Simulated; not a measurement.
## Run report: WSe2, field-gradient calculation

The run: field-gradient calculation of WSe2 (P-1, 6 atoms in the cell). Method and program: DFT, PBE, PAW with the program's default frozen-core files, scalar-relativistic, no spin polarisation.

The structure derives from an entry of the Crystallography Open Database. It belongs to a series of runs on one base structure; here: equal xy, yz and zx shear strains of -2 %, PAW files. Figures and captions count atoms from 1; the log counts them from 0 in places.

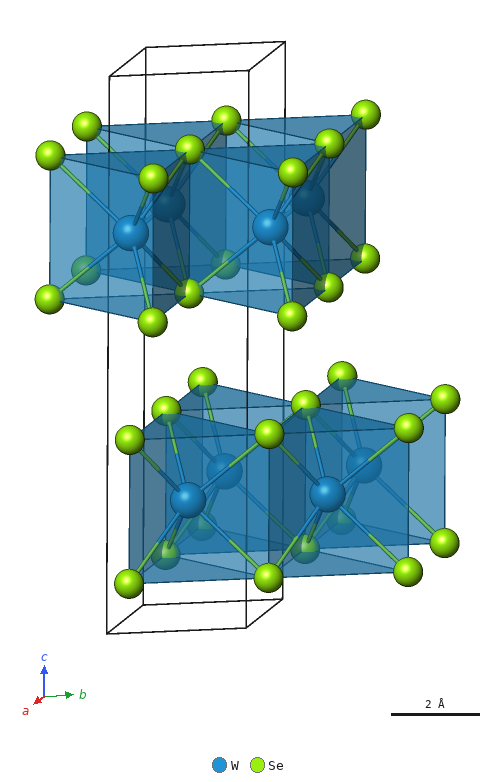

*The input geometry (polyhedral view of the cell of the calculation, repeated 2 × 2 × 1, seen slightly off an axis; polyhedra are completed across the faces of the cell).*

### The input
```yaml
crystal:
  lattice:
    - [3.2899984505, -0.0328999845, -0.0328999845]
    - [-1.6734914476, 2.8656722288, -0.0120422301]
    - [-0.1297, -0.1297, 12.97]
  atoms:
    - { symbol: W, position: [0.3333333333, 0.6666666667, 0.25] }
    - { symbol: W, position: [0.6666666667, 0.3333333333, 0.75] }
    - { symbol: Se, position: [0.3333333333, 0.6666666667, 0.621] }
    - { symbol: Se, position: [0.6666666667, 0.3333333333, 0.121] }
    - { symbol: Se, position: [0.3333333333, 0.6666666667, 0.879] }
    - { symbol: Se, position: [0.6666666667, 0.3333333333, 0.379] }
kpoints:
  mp_grid: { grid: [11, 11, 3] }
scf:
  occupations: { method: fermi_dirac, width: 0.08 }
hamiltonian:
  xc: pbe
  pseudopotentials: { kind: paw }
output:
  forces: true
  stress: true
  eigenvalues: true
  efg: { contact_densities: true }
  write_density: true
  write_potential: true
  elf: true
  volumetric_format: npy
```

Run on 2 threads of Intel Xeon (Granite Rapids), 64 GiB of memory available, shared host.

Launched with:
```bash
dft run input.yaml --threads 2 --pin off --max-ram 6144MiB --backend cpu --events-out ev --progress --plain --runs-dir out
```

### The program's output
```
W: output.efg is read without spin–orbit coupling, which moves field gradients at and beside such atoms by some per cent and up to a factor of two; PAW files take it under magnetization.noncollinear and magnetization.spin_orbit
Engine: dft, x86_64-unknown-linux-gnu
Pseudopotentials: kind: paw
Pseudopotential: W, paw, valence charge 14, recommended cutoff 420 eV (normal), W.paw
Pseudopotential: Se, paw, valence charge 16, recommended cutoff 420 eV (normal), Se.paw
Functional definition: PBE
  parameter kappa = 0.804
  parameter beta = 0.06672455060314922
  exchange = pbe_x(kappa = kappa, mu = beta*pi^2/3)
  correlation = pbe_c(beta = beta)
Crystal: 6 atoms, lattice volume = 121.543 Å³
Basis set: ecut = 420 eV, 2429 PW (Γ), exchange–correlation on 48×48×180 points (8 copies of the dense FFT grid, shifted against one another)
Bands: 56, of which v1, the nominal top of the filled ones, is band 46 counted from 1 (45 counted from 0)
Symmetry: 2 space group operations
Space group: P-1 (ITA 2), of the structure as read, at distance tolerance 5.0e-5 Å
k-points: 182 of 363
Non-local potential: W, projectors of the file, l = 0: 3, l = 1: 2, l = 2: 2, l = 3: 1
Non-local potential: Se, projectors of the file, l = 0: 2, l = 1: 2, l = 2: 3, l = 3: 1
PAW form: soft (Blöchl's): semilocal exchange-correlation on the pseudo side does not see the compensation charge
PAW one-centre angular grid: W, 590 points (default); XC on 64 Gauss nodes
PAW one-centre angular grid: Se, 590 points (default); XC on 64 Gauss nodes
Initial density: superposition of atomic densities (neutral atoms: chi_scale 0, normalization atom), corrected by the library's trained network
Initial wavefunctions: pseudopotential atomic-orbital guess
Functional: x = pbe(κ = 0.804, μ = 0.2195149727645171), c = pbe(β = 0.06672455060314922)
SCF iter   1: F=—  HF=-42649.140332 eV  |F-HF|=—  |Δ(HF+E_count)|=         —  Δρ=4.34e-3  dr2=5.72e-3  ethr=1.77e-3  ⟨swp⟩=6.0  Hψ=36462  notcnv=0
preconditioner: auto → Resta (q_TF=auto, 2.605 Å⁻¹)  ε∞=6.0  [insulator: Δε(μ)=0.938 eV  Ē_g=8.994 eV  σ=0.080 eV  W_gap=0.99  n_scr=40 (ndim 8)  ℏωp=20.2 eV  f_vac=0.044  D(μ)=0.00/eV (n_scr^D=0)  ε∞_Penn≈6.0]
SCF iter   2: F=—  HF=-42649.148977 eV  |F-HF|=—  |Δ(HF+E_count)|=   8.64e-3  Δρ=2.52e-3  dr2=1.88e-3  ethr=6.22e-6  ⟨swp⟩=2.0  Hψ=16702  notcnv=0
SCF iter   3: F=—  HF=-42649.153261 eV  |F-HF|=—  |Δ(HF+E_count)|=   4.28e-3  Δρ=5.04e-4  dr2=7.04e-4  ethr=2.04e-6  ⟨swp⟩=2.0  Hψ=13240  notcnv=0
SCF iter   4: F=—  HF=-42649.153195 eV  |F-HF|=—  |Δ(HF+E_count)|=   6.58e-5  Δρ=9.05e-5  dr2=6.14e-6  ethr=7.66e-7  ⟨swp⟩=2.8  Hψ=17346  notcnv=0
SCF iter   5: F=—  HF=-42649.153176 eV  |F-HF|=—  |Δ(HF+E_count)|=   1.94e-5  Δρ=3.59e-5  dr2=8.37e-7  ethr=6.68e-9  ⟨swp⟩=2.0  Hψ=13843  notcnv=0
SCF iter   6: F=-42649.153178 eV  HF=-42649.153178 eV  |F-HF|=3.10e-8  |Δ(HF+E_count)|=   2.30e-6  Δρ=5.64e-6  dr2=5.35e-8  ethr=1.09e-10  ⟨swp⟩=10.7  Hψ=71416  notcnv=0
SCF 1 converged in 6 iterations: F = -42649.153178 eV  dr2 = 5.35e-8
  greatest PAW one-centre occupation: 1.000 electrons in one spin orbital (limit 2), on the Se atom at site 4 (counted from 0), in its partial waves of l = 2
SCF converged after 6 iterations
Free energy (F): -42649.153178 eV
Harris-Foulkes:  -42649.153178 eV  (|F-HF|=3.10e-8)
Internal energy: -42649.153078 eV  (E = F + TS)
E sigma→0 (E₀):  -42649.153128 eV
Entropy (-TS):   -0.000100 eV (-0.017 meV/atom)
Fermi energy:    13.399158 eV
--- Per-component energies (eV) ---
  E_band       = -1682.754269
  E_kinetic    = 1379.843040
  E_local      = -11426.129316  (includes V_loc(G=0)·N_el)
  E_nonlocal   = -2379.686339
  E_hartree    = 5496.552894
  E_xc         = -953.373481
  E_vxc        = -873.998753  (∫ρ·V_xc dr)
  E_paw        = -24771.115360  (= ΣΔE_a)
  E_vpaw       = 624.123541  (= ΣTr[D̂ρ^β])
  E_aug_tail   = -0.002498  (compensation charges beyond the density's cutoff)
  E_ewald      = -9995.242019
  E_smearing   = -0.000100  (= −TS)
  E_closure    = -0.000000  (closes the sum)
  Σ components = -42649.153178   (vs F -42649.153178, Δ=0.00e0)
--- Forces (eV/Å), atoms counted from 1 ---
  atom   1  W      0.18241197     0.00567297     0.03113074
  atom   2  W     -0.18241197    -0.00567297    -0.03113074
  atom   3  Se    -0.19427605    -0.28606397    -0.17951127
  atom   4  Se    -0.38389895    -0.29175918    -0.21189181
  atom   5  Se     0.38389895     0.29175918     0.21189181
  atom   6  Se     0.19427605     0.28606397     0.17951127
  max |Σ_I F_I| component: 2.78e-17 eV/Å
--- Stress (GPa, compression-positive) ---
        3.567751       1.784247       2.751138
        1.784247       3.601798       2.749106
        2.751138       2.749106       4.589931
  P = ⅓ Tr σ = 3.9198 GPa (39.198 kbar)
--- PAW observables at the nuclei: V_zz in 10²¹ V/m², potentials from the cell's mean, atoms counted from 1 ---
  atom   1  W  V_zz =   -18.158837   η = 0.2263   by run symmetry: allowed
            electrostatic potential = -14807.094129 V   contact ρ = 8821969.774085 e/Å³
  atom   2  W  V_zz =   -18.158837   η = 0.2263   by run symmetry: allowed
            electrostatic potential = -14807.094129 V   contact ρ = 8821969.774085 e/Å³
  atom   3  Se V_zz =    -7.825472   η = 0.1516   by run symmetry: allowed
            electrostatic potential = -4715.727628 V   contact ρ = 262886.575000 e/Å³
  atom   4  Se V_zz =    -8.043395   η = 0.2102   by run symmetry: allowed
            electrostatic potential = -4715.727173 V   contact ρ = 262886.564917 e/Å³
  atom   5  Se V_zz =    -8.043395   η = 0.2102   by run symmetry: allowed
            electrostatic potential = -4715.727173 V   contact ρ = 262886.564917 e/Å³
  atom   6  Se V_zz =    -7.825472   η = 0.1516   by run symmetry: allowed
            electrostatic potential = -4715.727628 V   contact ρ = 262886.575000 e/Å³
--- Band table (eV; the first three rows and the last of 182) ---
  k-point 0: bands = ["-61.2851", "-61.2851", "-34.8898", "-34.8897", "-34.8886", "-34.8885", "-34.8880", "-34.8880", "-34.8874", "-34.8874", "-34.8596", "-34.8593", "-34.8591", "-34.8588", "-34.8582", "-34.8579", "-34.8578", "-34.8576", "-34.8471", "-34.8468", "-34.8449", "-34.8446", "-25.5753", "-25.5753", "-25.4593", "-25.4593", "-25.4289", "-25.4289", "-2.3246", "-2.0734", "-1.1467", "-0.7260", "5.8270", "6.9326", "9.3280", "10.1678", "10.1847", "10.4154", "10.4187", "11.3609", "11.4144", "11.4215", "11.4975", "11.8876", "11.9097", "12.9673", "15.4633", "15.5413", "15.5791", "15.7064", "15.7130", "15.8218", "15.8523", "16.0017", "17.4735", "18.1399"]
  k-point 1: bands = ["-61.2851", "-61.2851", "-34.8898", "-34.8897", "-34.8886", "-34.8885", "-34.8880", "-34.8880", "-34.8874", "-34.8874", "-34.8595", "-34.8594", "-34.8591", "-34.8589", "-34.8581", "-34.8579", "-34.8578", "-34.8576", "-34.8470", "-34.8469", "-34.8448", "-34.8447", "-25.5753", "-25.5753", "-25.4593", "-25.4593", "-25.4289", "-25.4289", "-2.2741", "-2.1520", "-1.0276", "-0.8209", "6.0442", "6.5720", "9.8490", "10.1718", "10.1805", "10.3990", "10.4315", "10.9076", "11.3749", "11.4032", "11.4648", "11.4902", "12.5545", "12.8779", "15.4569", "15.5249", "15.6145", "15.6892", "15.7414", "15.8137", "15.8741", "15.9632", "17.6612", "17.9948"]
  k-point 2: bands = ["-61.2842", "-61.2842", "-34.8897", "-34.8896", "-34.8883", "-34.8882", "-34.8877", "-34.8877", "-34.8874", "-34.8874", "-34.8597", "-34.8594", "-34.8592", "-34.8589", "-34.8583", "-34.8581", "-34.8579", "-34.8576", "-34.8469", "-34.8467", "-34.8447", "-34.8444", "-25.5714", "-25.5714", "-25.4714", "-25.4714", "-25.4401", "-25.4401", "-2.1995", "-1.9494", "-1.0774", "-0.6694", "5.9878", "7.0912", "9.2095", "9.8907", "9.9197", "10.4197", "10.4446", "10.8549", "11.1829", "11.2468", "11.3863", "11.8734", "12.1211", "12.7617", "15.2616", "15.3290", "15.3865", "15.5419", "15.5505", "15.7376", "15.8321", "15.9222", "18.1765", "18.7362"]
  k-point 181: bands = ["-61.2748", "-61.2748", "-34.8887", "-34.8886", "-34.8877", "-34.8877", "-34.8856", "-34.8856", "-34.8832", "-34.8832", "-34.8611", "-34.8608", "-34.8601", "-34.8599", "-34.8594", "-34.8593", "-34.8583", "-34.8582", "-34.8451", "-34.8449", "-34.8426", "-34.8425", "-25.6499", "-25.6499", "-25.5274", "-25.5274", "-25.5204", "-25.5204", "-0.3784", "-0.2832", "-0.0432", "0.0614", "6.6037", "6.7282", "7.5752", "7.6633", "8.2814", "8.6435", "9.4102", "9.5164", "10.4636", "10.5338", "10.7513", "10.8195", "11.9345", "12.0059", "14.7458", "14.9898", "15.2685", "15.3393", "16.0604", "16.4992", "16.6422", "17.0230", "17.9456", "18.3622"]
```

### File rho_z.tsv
```
# z_ang	rho[e/angstrom^3]
# format = dft-planar-average/11
# lattice	3.289998451	-0.032899984	-0.032899984
# lattice	-1.673491448	2.865672229	-0.012042230
# lattice	-0.129700000	-0.129700000	12.970000000
# sites	6
# site	74	-0.051419815	1.867056491	3.223505185
# site	74	1.538226818	0.836015753	9.701552600
# site	34	-0.099538515	1.818937791	8.035375185
# site	34	1.619808118	0.917597053	1.543422600
# site	34	-0.133001115	1.785475191	11.381635185
# site	34	1.586345518	0.884134453	4.889682600
0.000000	5.054253e-2
0.144126	5.501457e-2
0.288251	6.982711e-2
0.432377	9.604394e-2
0.576502	1.371189e-1
0.720628	1.939653e-1
0.864753	2.786199e-1
1.008879	4.338304e-1
1.153004	7.404856e-1
1.297130	1.264070e0
1.441255	1.856130e0
1.585381	2.098592e0
1.729506	1.777612e0
1.873632	1.201978e0
2.017757	7.582925e-1
2.161883	5.356920e-1
2.306008	4.633932e-1
2.450134	4.907400e-1
2.594259	6.011094e-1
2.738385	7.752943e-1
2.882510	9.574557e-1
3.026636	1.083585e0
3.170761	1.136827e0
3.314887	1.136829e0
3.459013	1.083604e0
3.603138	9.575048e-1
3.747264	7.753523e-1
3.891389	6.011367e-1
4.035515	4.907189e-1
4.179640	4.633378e-1
4.323766	5.356307e-1
4.467891	7.582485e-1
4.612017	1.201962e0
4.756142	1.777625e0
4.900268	2.098626e0
5.044393	1.856172e0
5.188519	1.264108e0
5.332644	7.405100e-1
5.476770	4.338402e-1
5.620895	2.786180e-1
5.765021	1.939566e-1
5.909146	1.371074e-1
6.053272	9.603137e-2
6.197397	6.981466e-2
6.341523	5.500255e-2
6.485648	5.053075e-2
6.629774	5.500255e-2
6.773900	6.981466e-2
6.918025	9.603137e-2
7.062151	1.371074e-1
7.206276	1.939566e-1
7.350402	2.786180e-1
7.494527	4.338402e-1
7.638653	7.405100e-1
7.782778	1.264108e0
7.926904	1.856172e0
8.071029	2.098626e0
8.215155	1.777625e0
8.359280	1.201962e0
8.503406	7.582485e-1
8.647531	5.356307e-1
8.791657	4.633378e-1
8.935782	4.907189e-1
9.079908	6.011367e-1
9.224033	7.753523e-1
9.368159	9.575048e-1
9.512284	1.083604e0
9.656410	1.136829e0
9.800535	1.136827e0
9.944661	1.083585e0
10.088787	9.574557e-1
10.232912	7.752943e-1
10.377038	6.011094e-1
10.521163	4.907400e-1
10.665289	4.633932e-1
10.809414	5.356920e-1
10.953540	7.582925e-1
11.097665	1.201978e0
11.241791	1.777612e0
11.385916	2.098592e0
11.530042	1.856130e0
11.674167	1.264070e0
11.818293	7.404856e-1
11.962418	4.338304e-1
12.106544	2.786199e-1
12.250669	1.939653e-1
12.394795	1.371189e-1
12.538920	9.604394e-2
12.683046	6.982711e-2
12.827171	5.501457e-2
```

### File v_z.tsv
```
# z_ang	v_es[eV]	v_tot[eV]
# format = dft-planar-average/11
# xc	pbe
# density_cutoff_ev	1680
# datasets	W=:simpson_from_first_knot:soft	Se=:simpson_from_first_knot:soft
# lattice	3.289998451	-0.032899984	-0.032899984
# lattice	-1.673491448	2.865672229	-0.012042230
# lattice	-0.129700000	-0.129700000	12.970000000
# sites	6
# site	74	-0.051419815	1.867056491	3.223505185
# site	74	1.538226818	0.836015753	9.701552600
# site	34	-0.099538515	1.818937791	8.035375185
# site	34	1.619808118	0.917597053	1.543422600
# site	34	-0.133001115	1.785475191	11.381635185
# site	34	1.586345518	0.884134453	4.889682600
0.000000	1.678748e1	1.117353e1
0.144126	1.669231e1	1.093118e1
0.288251	1.638466e1	1.019218e1
0.432377	1.581423e1	9.005036e0
0.576502	1.479650e1	7.244472e0
0.720628	1.309709e1	4.682580e0
0.864753	1.115883e1	1.872330e0
1.008879	9.688314e0	-4.332534e-1
1.153004	8.807110e0	-2.125176e0
1.297130	8.297680e0	-3.360437e0
1.441255	7.982960e0	-4.220249e0
1.585381	7.776289e0	-4.734159e0
1.729506	7.599741e0	-4.973015e0
1.873632	7.408254e0	-5.022841e0
2.017757	7.175390e0	-5.003198e0
2.161883	6.975591e0	-4.983605e0
2.306008	6.754141e0	-5.148815e0
2.450134	6.035813e0	-6.016032e0
2.594259	4.319159e0	-8.127040e0
2.738385	1.858880e0	-1.118893e1
2.882510	-5.621517e-1	-1.424325e1
3.026636	-2.425639e0	-1.660475e1
3.170761	-3.430462e0	-1.787883e1
3.314887	-3.430365e0	-1.787893e1
3.459013	-2.425356e0	-1.660516e1
3.603138	-5.617568e-1	-1.424408e1
3.747264	1.859209e0	-1.119022e1
3.891389	4.319217e0	-8.128678e0
4.035515	6.035503e0	-6.017792e0
4.179640	6.753538e0	-5.150384e0
4.323766	6.974893e0	-4.984888e0
4.467891	7.174820e0	-5.004282e0
4.612017	7.407974e0	-5.023733e0
4.756142	7.599810e0	-4.973609e0
4.900268	7.776661e0	-4.734497e0
5.044393	7.983514e0	-4.220406e0
5.188519	8.298261e0	-3.360551e0
5.332644	8.807579e0	-2.125322e0
5.476770	9.688580e0	-4.335097e-1
5.620895	1.115885e1	1.871987e0
5.765021	1.309688e1	4.682251e0
5.909146	1.479609e1	7.244592e0
6.053272	1.581365e1	9.005659e0
6.197397	1.638397e1	1.019269e1
6.341523	1.669155e1	1.093189e1
6.485648	1.678670e1	1.117449e1
6.629774	1.669155e1	1.093189e1
6.773900	1.638397e1	1.019269e1
6.918025	1.581365e1	9.005659e0
7.062151	1.479609e1	7.244592e0
7.206276	1.309688e1	4.682251e0
7.350402	1.115885e1	1.871987e0
7.494527	9.688580e0	-4.335097e-1
7.638653	8.807579e0	-2.125322e0
7.782778	8.298261e0	-3.360551e0
7.926904	7.983514e0	-4.220406e0
8.071029	7.776661e0	-4.734497e0
8.215155	7.599810e0	-4.973609e0
8.359280	7.407974e0	-5.023733e0
8.503406	7.174820e0	-5.004282e0
8.647531	6.974893e0	-4.984888e0
8.791657	6.753538e0	-5.150384e0
8.935782	6.035503e0	-6.017792e0
9.079908	4.319217e0	-8.128678e0
9.224033	1.859209e0	-1.119022e1
9.368159	-5.617568e-1	-1.424408e1
9.512284	-2.425356e0	-1.660516e1
9.656410	-3.430365e0	-1.787893e1
9.800535	-3.430462e0	-1.787883e1
9.944661	-2.425639e0	-1.660475e1
10.088787	-5.621517e-1	-1.424325e1
10.232912	1.858880e0	-1.118893e1
10.377038	4.319159e0	-8.127040e0
10.521163	6.035813e0	-6.016032e0
10.665289	6.754141e0	-5.148815e0
10.809414	6.975591e0	-4.983605e0
10.953540	7.175390e0	-5.003198e0
11.097665	7.408254e0	-5.022841e0
11.241791	7.599741e0	-4.973015e0
11.385916	7.776289e0	-4.734159e0
11.530042	7.982960e0	-4.220249e0
11.674167	8.297680e0	-3.360437e0
11.818293	8.807110e0	-2.125176e0
11.962418	9.688314e0	-4.332534e-1
12.106544	1.115883e1	1.872330e0
12.250669	1.309709e1	4.682580e0
12.394795	1.479650e1	7.244472e0
12.538920	1.581423e1	9.005036e0
12.683046	1.638466e1	1.019218e1
12.827171	1.669231e1	1.093118e1
```

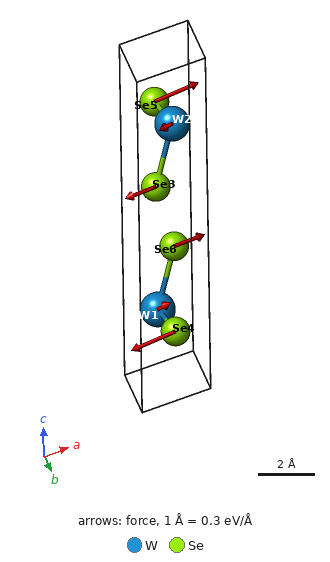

*Forces on the atoms as red arrows (ball-and-stick view of the cell of the calculation, seen at an oblique angle; atoms are numbered from 1 in the order of the input).*

The largest act on Se4, Se5 (0.53 eV/Å); Se3, Se6 (0.39 eV/Å); W1, W2 (0.19 eV/Å). The geometry is not a stationary point of this energy.

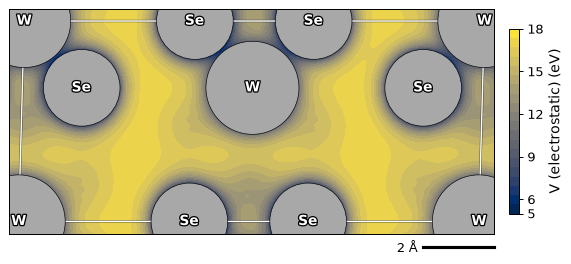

*Electrostatic potential energy of an electron on the (11̄0) plane of the conventional cell. Grey discs, where drawn, cover atomic cores.*

The section cuts through W and Se sites. Outside the cores the potential energy rises away from the atoms and is highest about 2.4 Å from the nearest atoms; outside the discs it spans about 12 eV, and its zero is arbitrary. The fields are those of the smooth PAW valence density.

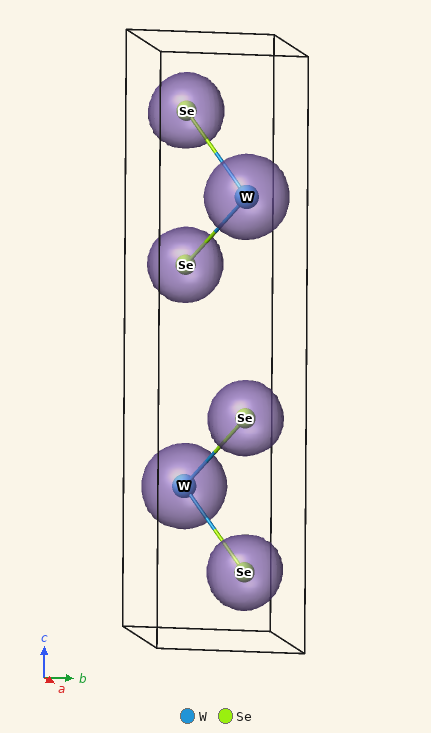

*Isosurface of the valence pseudo-density at 1 e/Å³ (purple), seen slightly off an axis. Sticks mark near contacts. The outline is the cell set on symmetry axes.*

At this value the density breaks into separate islands; it holds about 70 % of the electrons treated as valence (semicore included). It is pinched off along the W–Se (2.48 Å) and W–Se (2.53 Å) contacts. On the grid the lowest density along these lines, outside the cores, is 0.6 e/Å³ (W–Se, 2.48 Å) and 0.55 e/Å³ (W–Se, 2.53 Å).

### Results in brief

```csv
quantity,value
outcome,converged
space group (tolerance 0.01 Å),P-1 (2)
electrons treated,92
free energy,−42649.1532 eV
Fermi energy,13.399 eV
pressure,3.92 GPa
field gradient V_zz (10²¹ V/m²),"W −18.16, W −18.16, Se −7.83, Se −8.04, Se −8.04, Se −7.83"
largest force (length of the vector),0.527 eV/Å
wall time,19 s (CPU time 37 s)
peak memory,1.1 GiB
```

### Remarks

The program warns: the field gradients leave out spin–orbit coupling. Spin–orbit coupling is left out, which matters for W.
